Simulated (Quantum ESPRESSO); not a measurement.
# Band structure of Al₂Cu

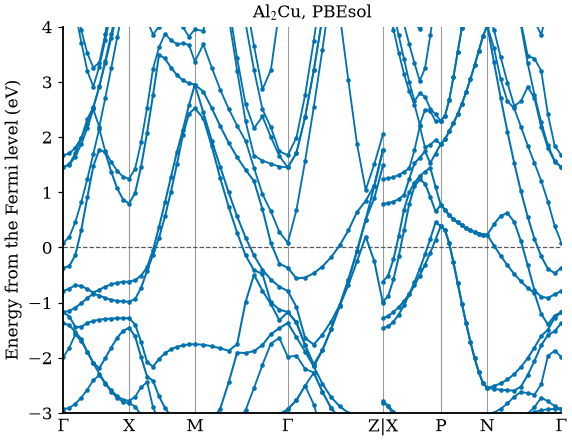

Khatyrkite (Al₂Cu) in the tetragonal space group I4/mcm, with a = 6.067 Å and c = 4.877 Å. The bands below were computed with PBEsol in Quantum ESPRESSO (a plane-wave cutoff of 544 eV and 10 × 10 × 10 k-points). Dots are the computed points. Zero is the Fermi level.

Five bands cross the Fermi level on these lines, so there is no gap. The lowest of them runs from −3.20 eV between Z and Γ (about 9 % of the way from Z) to 0.39 eV at P. Another, higher up, runs from −2.54 eV at N to 0.45 eV between P and X (about 9 % of the way from P).

Measured cost of this study's runs, whether or not they are used above (Quantum ESPRESSO's pw.x, PBEsol, Al2Cu, 6 atoms, cutoff 544.2 eV), all on 4 MPI ranks of Intel Xeon Platinum 8488C (Sapphire Rapids), shared host:

| run | k-mesh | wall time |
| --- | --- | --- |
| SCF | 10×10×10 | 85 s |
| bands at fixed density | – | 37 s |

Each time is that of one step. Some steps read the files of earlier runs, which need not all be listed here.

[This study's Quantum ESPRESSO runs used version 7.5.]
